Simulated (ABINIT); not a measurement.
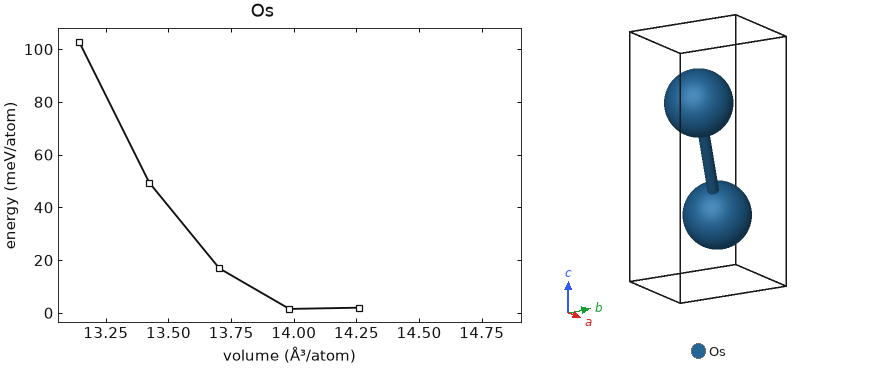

The plot gives the computed energy against volume for Os, space group P6_3/mmc (No. 194). The conventional cell is drawn beside the plot.

Cell as given: a = 2.734 Å, b = 2.734 Å, c = 4.320 Å, α = 90.00°, β = 90.00°, γ = 120.00°; 2 atoms.

Computed with ABINIT 10.8.3: plane-wave DFT, no spin polarisation; energies at scaled volumes of the given cell, shape and fractions fixed, counted from the fit's minimum, third-order Birch-Murnaghan fit. Level: LDA.

- k mesh: 11×11×6
- occupations: Fermi–Dirac
- smearing width: 0.05 eV
- potentials: HGH LDA
- wave cutoff: 435.4 eV

The points at volume 14.54 Å³/atom and 14.82 Å³/atom are left out of the plot. What values does the calculation give there?

```csv
volume (Å³/atom),energy (meV/atom)
14.54,17
14.82,44
```

Limits of the calculation: pressures at fixed basis lie under the slope of the energies; the cutoff is too low for a sound stress, which is left out; shape and atomic fractions are frozen while scaling, which makes layered, chain and framework solids too stiff.

The LDA equation of state behind this (2 atoms in its input) took 40 s of wall time on one thread of Arm Neoverse V2. The command was `abinit run.abi > log 2>&1`. The host was shared with other jobs, which can slow a run.
